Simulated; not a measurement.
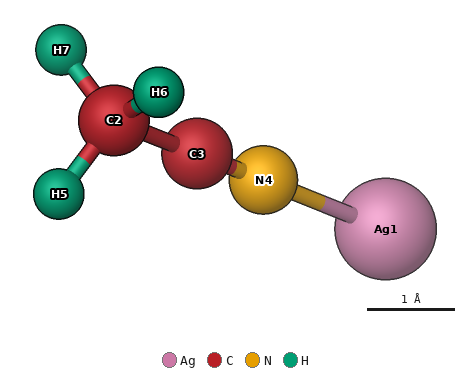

*The structure as given in the input (ball-and-stick view, seen at a tilt; atoms are numbered from 1 in the order of the input). Sticks mark near contacts.*

Bond lengths as drawn: Ag–N 2.11 Å, C–C 1.44 Å, C–H 1.09 Å and C–N 1.15 Å.

## Single-point calculation, with input and output: C₂H₃AgN (charge +1)

- system: C₂H₃AgN, charge +1
- method: RKS B2PLYP (frozen core)/def2-TZVPPD

The geometry is a complex of two molecules. The geometry comes from this level: PBE0-D4/def2-TZVP.

Input file
```yaml
crystal:
  periodic: [false, false, false]
  atoms:
    - {symbol: Ag, position_ang: [-3.545403, 0.625150, -0.154994]}
    - {symbol: C, position_ang: [1.071398, -0.188723, 0.045723]}
    - {symbol: C, position_ang: [-0.344845, 0.060332, -0.012221]}
    - {symbol: N, position_ang: [-1.471974, 0.258596, -0.059354]}
    - {symbol: H, position_ang: [1.317587, -1.042598, -0.588747]}
    - {symbol: H, position_ang: [1.611232, 0.692815, -0.306034]}
    - {symbol: H, position_ang: [1.362007, -0.405672, 1.075627]}
basis:
  gaussian: {orbitals: "def2-TZVPPD.json"}
total_charge: 1
hamiltonian: {xc: {name: B2PLYP}}
```

Run as:
```bash
dft run in.yaml --threads 4 --pin off --events-out ev --progress --plain --max-ram 9574MiB
```

Output
```
Functional definition: B2PLYP
  name "B2PLYP"
  cite "Grimme, J. Chem. Phys. 124, 034108 (2006) doi:10.1063/1.2148954"
  cite "Becke, Phys. Rev. A 38, 3098 (1988) doi:10.1103/PhysRevA.38.3098"
  cite "Lee, Yang & Parr, Phys. Rev. B 37, 785 (1988) doi:10.1103/PhysRevB.37.785"
  parameter a = 0.53
  parameter c = 0.27
  exchange = (1 - a)*b88_x + a*exact_x
  correlation = (1 - c)*lyp_c + c*(mp2_os + mp2_ss)
1353 factors; integrals over basis functions are off by at most 9.6e-4 eV
mean field evaluation 1: about -7582.5415 eV, gradient 7.6e1 eV
mean field evaluation 2: about -7582.6650 eV, gradient 7.6e1 eV
mean field evaluation 4: about -7591.8125 eV, gradient 1.5e1 eV
mean field evaluation 8: about -7592.3041 eV, gradient 1.4e0 eV
mean field evaluation 16: about -7592.3077 eV, gradient 3.0e-4 eV
mean field -7592.30774164 eV, -279.0121632542 hartree, gradient 7.2e-6 eV, S^2 0.000000; 0 other end points of the search recorded, 0 dependent functions left out
3 core orbitals not correlated: weight in the atoms' cores, before any rotation towards them, 1.000 or more for the frozen orbitals, at most 0.000 for the correlated occupied ones
reference -7592.30790232 eV, -279.0121691591 hartree; 17, 17 occupied and 198, 198 virtual orbitals, 1353 factors
second order -36.99587669 eV of doubles, -0.00000000 eV of singles
Total energy: -7602.29678903 eV, -279.3792539749 hartree
```

Summary

```csv
quantity,value
outcome,converged
total energy,−7602.2968 eV
mean-field energy,−7592.3079 eV
SCF solution under orbital rotations,stable
hardware,"4 threads of Intel Xeon @ 2.90GHz, 31 GiB of memory available, shared host"
wall time,6.5 s (CPU time 22 s)
peak memory,0.52 GiB
```
